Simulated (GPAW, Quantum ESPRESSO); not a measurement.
# CoO (Fm-3m): the Co K absorption edge, part 2 of 3

What does one-electron theory with a core hole give for the Co K edge of CoO (Fm-3m)?

Quantum ESPRESSO 7.5; X-ray absorption near-edge structure, plane-wave PAW PBE, one-electron final states by a Lanczos continued fraction.

So far. Step 2 (Ground state of the crystal): The mesh shows no gap, so the system is treated as a metal and the core electron is put at the Fermi level (neutral cell). Step 3 (Spectrum without a core hole, Co atom 1): Main maxima below 30 eV (height): 14.6 eV (2.48) and 29.4 eV (1.36). A K edge sees empty p states. The first eV above the zero hold little dipole weight, as the lowest empty bands are of d character; the main edge, of 4p character, rises through 0.6 near 8 eV above the zero.

## 5. The atom with a core hole

Level of this step: all-electron atom with a core hole and its PAW potential, PBE, scalar-relativistic (Quantum ESPRESSO).

The final state has one core electron fewer, so a PAW data set is made for an atom with that hole.

Contents of Co.pbe-n-kjpaw-1sch.ld1.in:

```
&input
   title='Co', zed=27., rel=1, iswitch=3, dft='PBE',
   config='1s1 2s2 2p6 3s2 3p6 4s2 4p0 3d8'
/
&inputp
   file_pseudopw='Co.pbe-n-kjpaw-1sch.UPF', author='',
   lpaw=.true.,
   pseudotype=3,
   lloc=-1,
   rcloc=1.9,
   which_augfun='PSQ',
   rmatch_augfun_nc=.true.,
   nlcc=.true.,
   new_core_ps=.true.,
   rcore=1.2,
   tm=.true.,
   zval=10,
   lgipaw_reconstruction=.true., use_paw_as_gipaw=.true.
/
6
4S  1  0  2.00  0.00  1.30  2.20  0.0
4S  1  0  0.00  6.30  1.30  2.20  0.0
4P  2  1  0.00  0.00  1.30  2.20  0.0
4P  2  1  0.00  6.50  1.30  2.20  0.0
3D  3  2  8.00  0.00  1.30  1.80  0.0
3D  3  2  0.00  -0.20  1.30  1.80  0.0
```

Started as:

```sh
ld1.x < Co.pbe-n-kjpaw-1sch.ld1.in > Co.pbe-n-kjpaw-1sch.ld1.out
```

Output:

```text
     [... banner and references ...]
PAW data will be used for GIPAW calculation
     --------------------------- All-electron run ----------------------------

     Co
     scalar relativistic calculation

     atomic number is 27.00
     dft =PBE   lsd =0 sic =0 latt =0  beta=0.20 tr2=1.0E-14
     Exchange-correlation= PBE
                           (   1   4   3   4   0   0   0)
     mesh =1193 r(mesh) =  99.89935 a.u. xmin = -7.00 dx = 0.01250
     1 Ry =  13.60569312 eV, c = 137.03599908

     n l     nl                  e(Ry)          e(Ha)          e(eV)
     1 0     1S 1( 1.00)      -580.4352      -290.2176     -7897.2233
     2 0     2S 1( 2.00)       -70.4556       -35.2278      -958.5971
     2 1     2P 1( 6.00)       -61.9359       -30.9680      -842.6814
[...]
final scf error:  7.8E-16 reached in  31 iterations

     Etot =   -2217.726884 Ry,   -1108.863442 Ha,  -30173.711421 eV

     Ekin =    2241.462955 Ry,    1120.731477 Ha,   30496.657108 eV
     Encl =   -5458.004882 Ry,   -2729.002441 Ha,  -74259.939486 eV
     Eh   =    1102.541785 Ry,     551.270893 Ha,   15000.845184 eV
     Exc  =    -103.726742 Ry,     -51.863371 Ha,   -1411.274227 eV

     normalization and overlap integrals

     s(1S/1S) =  1.000000  <r> =   0.0555  <r2> =    0.0041  r(max) =   0.0366
     s(1S/2S) = -0.003580
     s(1S/3S) = -0.001323
     s(1S/4S) = -0.000319
     s(2S/2S) =  1.000000  <r> =   0.2485  <r2> =    0.0729  r(max) =   0.2079
[...]
s(2P/2P) =  1.000000  <r> =   0.2160  <r2> =    0.0572  r(max) =   0.1660
     s(2P/3P) = -0.000626
     s(2P/4P) = -0.000094
     s(3S/3S) =  1.000000  <r> =   0.7502  <r2> =    0.6503  r(max) =   0.6483
[...]
Ekin =    2241.462955 Ry,    1120.731477 Ha,   30496.657108 eV
     Encl =   -5458.004882 Ry,   -2729.002441 Ha,  -74259.939486 eV
     Eh   =    1102.541785 Ry,     551.270893 Ha,   15000.845184 eV
     Exc  =    -103.726742 Ry,     -51.863371 Ha,   -1411.274227 eV

     normalization and overlap integrals

[...]
s(2S/4S) = -0.000183
     s(2P/2P) =  1.000000  <r> =   0.2160  <r2> =    0.0572  r(max) =   0.1660
     s(2P/3P) = -0.000626
     s(2P/4P) = -0.000094
     s(3S/3S) =  1.000000  <r> =   0.7502  <r2> =    0.6503  r(max) =   0.6483
     s(3S/4S) = -0.000106
     s(3P/3P) =  1.000000  <r> =   0.7803  <r2> =    0.7192  r(max) =   0.6483
     s(3P/4P) = -0.000057
     s(4S/4S) =  1.000000  <r> =   2.8504  <r2> =    9.5150  r(max) =   2.2629
     s(4P/4P) =  1.000000  <r> =   4.3614  <r2> =   23.1946  r(max) =   3.1714
     s(3D/3D) =  1.000000  <r> =   1.0040  <r2> =    1.3670  r(max) =   0.6245

     ------------------------ End of All-electron run ------------------------

     ---------------------- Testing the pseudopotential ----------------------

     Co
     scalar relativistic calculation

     atomic number is 27.00   valence charge is 10.00
     dft = SLA  PW   PBX  PBC   lsd =0 sic =0 latt =0  beta=0.20 tr2=1.0E-14
     mesh =1193 r(mesh) =  99.89935 xmin = -7.00 dx = 0.01250

     n l     nl             e AE (Ry)        e PS (Ry)    De AE-PS (Ry)
[...]
2 1     4P   1( 0.00)       -0.09379       -0.09379        0.00000
     3 2     3D   1( 8.00)       -0.67522       -0.67523        0.00000

     eps = 6.2E-16  iter =  4

     Etot =   -2217.726884 Ry,   -1108.863442 Ha,  -30173.711421 eV
     Etotps =  -162.708768 Ry,     -81.354384 Ha,   -2213.765562 eV

     Ekin =     149.812739 Ry,      74.906369 Ha,    2038.306148 eV
     Encl =    -283.428178 Ry,    -141.714089 Ha,   -3856.236813 eV
     Ehrt =      74.633408 Ry,      37.316704 Ha,    1015.439241 eV
     Ecxc =    -103.726736 Ry,     -51.863368 Ha,   -1411.274138 eV
     (Ecc =     -15.259462 Ry,      -7.629731 Ha,    -207.615558 eV)

     ---------------------- End of pseudopotential test ----------------------
```

Run time: 0.93 s. Hardware: 1 MPI rank of Intel Xeon 6975P-C (Granite Rapids), shared host; peak memory 0.12 GiB.

Removing the core electron and adding it to the valence shell costs the free atom 7735.8 eV.

## 6. Supercell with XCH, Co atom 1

The holes are 6.0 Å apart. The excited electron is kept in the cell, where it fills the lowest empty states and screens the hole.

Contents of scf.in:

```
&control
   calculation='scf', prefix='x', pseudo_dir='../pp', outdir='tmp', tprnfor=.true.
/
&system
   ibrav=0, nat=16, ntyp=4, nbnd=75
   ecutwfc=51, ecutrho=360
   occupations='smearing', smearing='mv', degauss=0.015
   nspin=2
   starting_magnetization(1)=0.30
   starting_magnetization(2)=0.33
   starting_magnetization(3)=-0.33
/
&electrons
   conv_thr=1.6e-07, electron_maxstep=120
   mixing_beta=0.3, mixing_mode='local-TF'
/
ATOMIC_SPECIES
Co0 1.0 Co.pbe-n-kjpaw-1sch.UPF
Co 1.0 Co.pbe-n-kjpaw.UPF
Co2 1.0 Co.pbe-n-kjpaw.UPF
O 1.0 O.pbe-n-kjpaw.UPF
CELL_PARAMETERS angstrom
  -4.26300000 4.26300000 0.00000000
  4.26300000 0.00000000 4.26300000
  0.00000000 4.26300000 -4.26300000
ATOMIC_POSITIONS crystal
Co0  0.00000000 0.00000000 0.00000000
Co   0.00000000 0.00000000 0.50000000
Co   0.50000000 0.00000000 0.00000000
Co   0.50000000 0.00000000 0.50000000
Co2  0.50000000 0.50000000 0.50000000
Co2  0.50000000 0.50000000 0.00000000
Co2  0.00000000 0.50000000 0.50000000
Co2  0.00000000 0.50000000 0.00000000
O    0.25000000 0.75000000 0.25000000
O    0.25000000 0.75000000 0.75000000
O    0.75000000 0.75000000 0.25000000
O    0.75000000 0.75000000 0.75000000
O    0.75000000 0.25000000 0.75000000
O    0.75000000 0.25000000 0.25000000
O    0.25000000 0.25000000 0.75000000
O    0.25000000 0.25000000 0.25000000
K_POINTS automatic
5 5 5 0 0 0
```

Started as:

```sh
OMP_NUM_THREADS=1 mpirun --oversubscribe --bind-to none -np 4 pw.x -nk 4 -in scf.in > scf.out
```

Output:

```text
     [... banner and references ...]
[banner, memory and clock lines left out]
using ibrav=0 with symmetry is DISCOURAGED, use correct ibrav instead

     G-vector sticks info

     bravais-lattice index     =            0
     lattice parameter (alat)  =      11.3928  a.u.
     unit-cell volume          =    1045.6169 (a.u.)^3
     number of atoms/cell      =           16
     number of atomic types    =            4
     number of electrons       =       121.00
     number of Kohn-Sham states=           75
     kinetic-energy cutoff     =      51.0000  Ry
     charge density cutoff     =     360.0000  Ry
     scf convergence threshold =      1.6E-07
     mixing beta               =       0.3000
     number of iterations used =            8  local-TF  mixing
     Exchange-correlation= SLA  PW   PBX  PBC
                           (   1   4   3   4   0   0   0)

     celldm(1)=  11.392767  celldm(2)=   0.000000  celldm(3)=   0.000000
     celldm(4)=   0.000000  celldm(5)=   0.000000  celldm(6)=   0.000000

     crystal axes: (cart. coord. in units of alat)
               a(1) = (  -0.707107   0.707107   0.000000 )
               a(2) = (   0.707107   0.000000   0.707107 )
               a(3) = (   0.000000   0.707107  -0.707107 )

     reciprocal axes: (cart. coord. in units 2 pi/alat)
               b(1) = ( -0.707107  0.707107  0.707107 )
               b(2) = (  0.707107  0.707107  0.707107 )
               b(3) = (  0.707107  0.707107 -0.707107 )

     PseudoPot. #1 for Co:     Pseudo is Projector augmented-wave + core cor, Zval = 10.0

[...]
10.6507  11.0766  11.2416  11.2430  11.2430  11.4581  11.4727  11.4727
    12.3100  13.0840  13.0840  13.1320  13.1320  13.1494  13.2419  13.2419
    13.2509  16.2688  16.3015

     [... bands of 37 further k-points ...]

     the Fermi energy is    11.1961 ev

!    total energy              =   -1630.50734641 Ry
     total all-electron energy =    -22930.206314 Ry
     estimated scf accuracy    <       0.00000007 Ry
     smearing contrib. (-TS)   =       0.00309220 Ry
     internal energy E=F+TS    =   -1630.51043861 Ry

     The total energy is F=E-TS. E is the sum of the following terms:
     one-electron contribution =     -67.93842689 Ry
     hartree contribution      =     174.25187558 Ry
     xc contribution           =    -323.10616549 Ry
     ewald contribution        =    -661.73304322 Ry
     one-center paw contrib.   =    -751.98467860 Ry

     total magnetization       =    -0.93 Bohr mag/cell
     absolute magnetization    =    19.50 Bohr mag/cell

     convergence has been achieved in  30 iterations

     Forces acting on atoms (cartesian axes, Ry/au):

     atom    1 type  1   force =    -0.00000000   -0.00000000    0.00000000
     atom    2 type  2   force =    -0.00000000   -0.00000000   -0.00000000
     atom    3 type  2   force =     0.00000000    0.00000000    0.00000000
[...]
atom   15 type  4   force =    -0.00172810   -0.00172810   -0.00330752
     atom   16 type  4   force =    -0.00172810   -0.00330752   -0.00172810

     Total force =     0.012155     Total SCF correction =     0.000545

     XML data file, charge density, pseudopotentials, collected wavefunctions

Note: The following floating-point exceptions are signalling: IEEE_DENORMAL
Note: The following floating-point exceptions are signalling: IEEE_DENORMAL
Note: The following floating-point exceptions are signalling: IEEE_DENORMAL
Note: The following floating-point exceptions are signalling: IEEE_DENORMAL
```

Wall time 4.4 min (4 MPI ranks); peak memory 0.38 GiB; 18 min of CPU time.

Energy with the hole: -311981.350 eV, cores included.

## 7. Spectrum with XCH, Co atom 1

The Lanczos recursion gives the spectrum without computing empty bands; each polarisation needs a run of its own on the full k mesh. xe0 is set between filled and empty states, and states below it are cut, here at the Fermi level, which holds the excited electron. The file of filecore holds the core orbital, taken from the hole-free data set.

Contents of xspectra.in:

```
&input_xspectra
   calculation='xanes_dipole', edge='K'
   prefix='x', outdir='tmp', xiabs=1, xe0=11.1961
   xonly_plot=.false., x_save_file='xanes.sav'
   xniter=3000, xcheck_conv=20, xerror=0.005
   xcoordcrys=.false., xepsilon(1)=1, xepsilon(2)=0, xepsilon(3)=0
/
&plot
   xnepoint=413, xemin=-10, xemax=45, terminator=.true., cut_occ_states=.true.
   xgamma=0.4
/
&pseudos
   filecore='../Co.wfc'
/
&cut_occ
   cut_desmooth=0.1, cut_stepl=0.05, cut_stepu=0.05, cut_ierror=1e-5
/
5 5 5 0 0 0
```

Started as:

```sh
OMP_NUM_THREADS=1 mpirun --oversubscribe --bind-to none -np 4 xspectra.x -nk 4 -in xspectra.in > xspectra.out
```

Output:

```text
     [... banner and references ...]
Reading input_file

     calculation: xanes_dipole

     xepsilon  [cartesian coordinates]:   1.000000   0.000000   0.000000

     xonly_plot: FALSE
        => complete calculation: Lanczos + spectrum plot

     filecore (core-wavefunction file): ../Co.wfc

     main plot parameters:
        cut_occ_states: TRUE
        gamma_mode:  constant
        -> using xgamma [eV]:  0.40
        xemin [eV]: -10.00
        xemax [eV]:  45.00
        xnepoint:  413
        xe0 [eV]:  11.196100 (energy zero read in input file)

     WARNING: variable ef_r is obsolete

                      Reading SCF save directory: x.save

     tmp/x.save/

     Exchange-correlation= PBE
                           (   1   4   3   4   0   0   0)

     G-vector sticks info

                           Getting the Fermi energy

     From SCF save directory (spin polarized work):
        ehomo [eV]:   11.5592 (highest occupied level:max of up and down)
        elumo [eV]:   11.5610 (lowest occupied level:min of up and down)
        ef    [eV]:   11.5592

     -> ef (in eV) will be written in x_save_file

                           Energy zero of the spectrum

     -> ef will NOT be used as energy zero of the spectrum
       (because xe0 read in input file)

     G-vector sticks info

     bravais-lattice index     =            0
     lattice parameter (alat)  =      11.3928  a.u.
     unit-cell volume          =    1045.6169 (a.u.)^3
     number of atoms/cell      =           16
     number of atomic types    =            4
     number of electrons       =       121.00
     number of Kohn-Sham states=           75
     kinetic-energy cutoff     =      51.0000  Ry
     charge density cutoff     =     360.0000  Ry
     Exchange-correlation= PBE
                           (   1   4   3   4   0   0   0)

     celldm(1)=  11.392767  celldm(2)=   0.000000  celldm(3)=   0.000000
     celldm(4)=   0.000000  celldm(5)=   0.000000  celldm(6)=   0.000000

     crystal axes: (cart. coord. in units of alat)
               a(1) = (  -0.707107   0.707107   0.000000 )
               a(2) = (   0.707107   0.000000   0.707107 )
               a(3) = (   0.000000   0.707107  -0.707107 )

     reciprocal axes: (cart. coord. in units 2 pi/alat)
               b(1) = ( -0.707107  0.707107  0.707107 )
               b(2) = (  0.707107  0.707107  0.707107 )
               b(3) = (  0.707107  0.707107 -0.707107 )

     PseudoPot. #1 for Co:     Pseudo is Projector augmented-wave + core cor, Zval = 10.0

     PseudoPot. #2 for Co:     Pseudo is Projector augmented-wave + core cor, Zval =  9.0

     PseudoPot. #3 for Co:     Pseudo is Projector augmented-wave + core cor, Zval =  9.0

     ../pp/O.pbe-n-kjpaw.UPF
     Pseudo is Projector augmented-wave + core cor, Zval =  6.0
     Shape of augmentation charge: PSQ
     Using radial grid of 1095 points,  4 beta functions with:
                l(1) =   0
                l(2) =   0
                l(3) =   1
                l(4) =   1
     Q(r) pseudized with 0 coefficients

     atomic species   valence    mass     pseudopotential
     Co0              10.00     1.00000     Co( 1.00)
     Co                9.00     1.00000     Co( 1.00)
     Co2               9.00     1.00000     Co( 1.00)
     O                 6.00     1.00000     O ( 1.00)

     Starting magnetic structure
     atomic species   magnetization
     Co0             0.300
     Co              0.330
     Co2            -0.330
     O               0.000

     12 Sym. Ops., with inversion, found

   Cartesian axes

     site n.     atom                  positions (alat units)
         1        Co0    tau(   1) = (   0.0000000   0.0000000   0.0000000  )
         2        Co     tau(   2) = (   0.0000000   0.3535534  -0.3535534  )
         3        Co     tau(   3) = (  -0.3535534   0.3535534   0.0000000  )
         4        Co     tau(   4) = (  -0.3535534   0.7071068  -0.3535534  )
         5        Co2    tau(   5) = (   0.0000000   0.7071068   0.0000000  )
[...]
16        O      tau(  16) = (   0.0000000   0.3535534   0.0000000  )

     number of k points=   125  Marzari-Vanderbilt smearing, width (Ry)=  0.0150

     Number of k-points >= 100: set verbosity='high' to print them.

     Dense  grid:   120501 G-vectors     FFT dimensions: (  72,  72,  72)

     Smooth grid:    51445 G-vectors     FFT dimensions: (  54,  54,  54)

     The potential is recalculated from file :
     tmp/x.save/charge-density

     Starting wfcs are  104 atomic wfcs
     Checking if some PAW data can be deallocated...

               Reading core wavefunction file for the absorbing atom

     ../Co.wfc successfully read

                              Attributing the PAW radii
                     for the absorbing atom [units: Bohr radius]

        PAW proj 1: r_paw(l= 0)= 3.30  (1.5*r_cut)
        PAW proj 2: r_paw(l= 0)= 3.30  (1.5*r_cut)
        PAW proj 3: r_paw(l= 1)= 3.30  (1.5*r_cut)
        PAW proj 4: r_paw(l= 1)= 3.30  (1.5*r_cut)
        PAW proj 5: r_paw(l= 2)= 2.70  (1.5*r_cut)
        PAW proj 6: r_paw(l= 2)= 2.70  (1.5*r_cut)

        NB: The calculation will not necessary use all these r_paw values.
            - For a edge in the electric-dipole approximation,
              only the r_paw(l=1) values are used.
            - For a K edge in the electric-quadrupole approximation,
              only the r_paw(l=2) values are used.

            - For a L2 or L3 edge in the electric-quadrupole approximation,

              all projectors (s, p and d) are used.

                          Starting XANES calculation
                     in the electric dipole approximation

     Method of calculation based on the Lanczos recursion algorithm
        - STEP 1: Construction of a kpoint-dependent Lanczos basis,
          in which the Hamiltonian is tridiagonal (each 'iter'
          corresponds to the calculation of one more Lanczos vector)
        - STEP 2: Calculation of the cross-section as a continued fraction
          averaged over the k-points.

     ... Begin STEP 1 ...

        Radial transition matrix element(s) used in the calculation of the
        initial vector of the Lanczos basis (|tilde{phi}_abs> normalized)
        | For PAW proj. (l=1) #1: radial matrix element =   0.004235086
        | For PAW proj. (l=1) #2: radial matrix element =   0.008286620

NB: the    63 k-point are not all listed below because npool=  4
        |-------------------------------------------------------------
        ! k-point #     1:  ( 0.0000,  0.0000,  0.0000),  0.0080,   1
        |-------------------------------------------------------------
 okvan= T
        |   Norm of the initial Lanczos vector: 0.60467070E-02
        |   Estimated error at iter     20:   1.01346510
        |   Estimated error at iter     40:   0.55995811
        |   Estimated error at iter     60:   0.18657784
        |   Estimated error at iter     80:   0.54288338
        |   Estimated error at iter    100:   0.22006732
[...]
!   => CONVERGED at iter    140 with error=  0.00342943
        |-------------------------------------------------------------
        ! k-point #     2:  ( 0.1414,  0.1414, -0.1414),  0.0080,   1
        |-------------------------------------------------------------
 okvan= T
        |   Norm of the initial Lanczos vector: 0.60467072E-02
[...]
!   => CONVERGED at iter    440 with error=  0.00312172
        |-------------------------------------------------------------
     [... 60 further k-points ...]
        ! k-point #    63:  ( 0.2828,  0.8485,  0.2828),  0.0080,   1
        |-------------------------------------------------------------
 okvan= T
        |   Norm of the initial Lanczos vector: 0.60467069E-02
[...]
|   Estimated error at iter    480:   0.00719780
        |   Estimated error at iter    500:   0.00521191
        |   Estimated error at iter    520:   0.00691035
        !   => CONVERGED at iter    540 with error=  0.00257931

     Results of STEP 1 successfully written in x_save_file
     x_save_file name:
     ->  xanes.sav
     x_save_file version:  2

     ... End STEP 1 ...

     ... Begin STEP 2 ...

     The spectrum is calculated using the following parameters:
        xe0 [eV]:   11.1961
        the occupied states are elimintate from the spectrum
        xemin [eV]: -10.00
        xemax [eV]:  45.00
        xnepoint:  413
        constant broadening parameter [eV]:    0.400
        Core level energy [eV]:  -7709.
         (from electron binding energy of neutral atoms in X-ray data booklet)

     Cross-section successfully written in xanes.dat

     ... End STEP 2 ...

                                END JOB XSpectra

Note: The following floating-point exceptions are signalling: IEEE_DENORMAL
Note: The following floating-point exceptions are signalling: IEEE_DENORMAL
```

Elapsed: 2.7 min, on 4 MPI ranks; peak memory 0.21 GiB.

The Co K spectrum, Co atom 1, excited-electron core hole (neutral cell) (energy from the energy zero of the input (xe0, at the border of filled and empty states); intensity scaled to a mean of 1 over the first 20 eV; folded afterwards to Lorentzian half width 0.67 eV up to 4 eV, rising linearly to 1.75 eV at 25 eV; the points at xe0, where the cut of filled states can leave a spike, are interpolated):

| E (eV) | intensity |
| --- | --- |
| -2.0 | 0.05 |
| -0.5 | 0.07 |
| 1.0 | 0.12 |
| 2.5 | 0.14 |
| 4.0 | 0.23 |
| 5.5 | 0.46 |
| 7.0 | 0.58 |
| 8.5 | 0.70 |
| 10.0 | 1.28 |
| 11.5 | 1.46 |
| 13.0 | 1.79 |
| 14.5 | 2.49 |
| 16.0 | 1.79 |
| 17.5 | 1.19 |
| 19.0 | 0.99 |
| 20.5 | 0.91 |
| 22.0 | 0.87 |
| 23.5 | 0.87 |
| 25.0 | 0.86 |
| 26.5 | 0.99 |
| 28.0 | 1.25 |
| 29.5 | 1.35 |
| 31.0 | 1.15 |

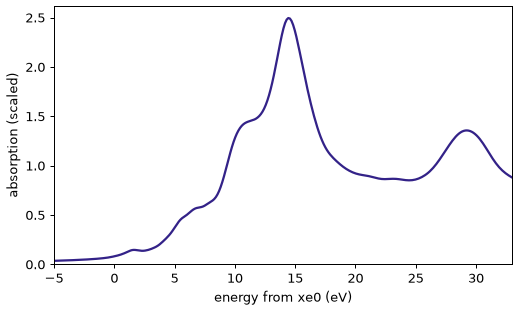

The Co K edge, Co atom 1, excited-electron core hole (neutral cell): main maxima at 14.4 and 29.2 eV.

Main maxima below 30 eV (height): 14.4 eV (2.50) and 29.2 eV (1.36). 

The total-energy difference is 7736.59 eV. One term is added: -27.88 eV, since the hole is spin-paired here and a spin-polarised one costs that much less in the free atom (computed apart). The photon energy is then 7708.70 eV. The tabulated edge of the element is 7709 eV. The functional leaves an error of a few eV in such absolute values.

[end of part 2 of 3]

[Banner, clock and machine lines of the logs are left out without a mark of their own.]

[Logs are printed without paths, hosts, clocks, repeated set-up lines and the standing remarks that a program may print on its own settings, such as how far it seeks lower states.]

[Hosts, paths, dates, database ids (printed as entryN), source tags and the programs' standing remarks are cut or masked in the printed files.]

[Lists of maxima count a maximum above −3 eV only where it reaches 4 % of the highest in the window and stands out from its surroundings by 2 % of it (1.5 % where it reaches 55 %); shoulders and weaker maxima are passed over, and of the rest the first, up to two pre-edge ones and the few strongest are named.]
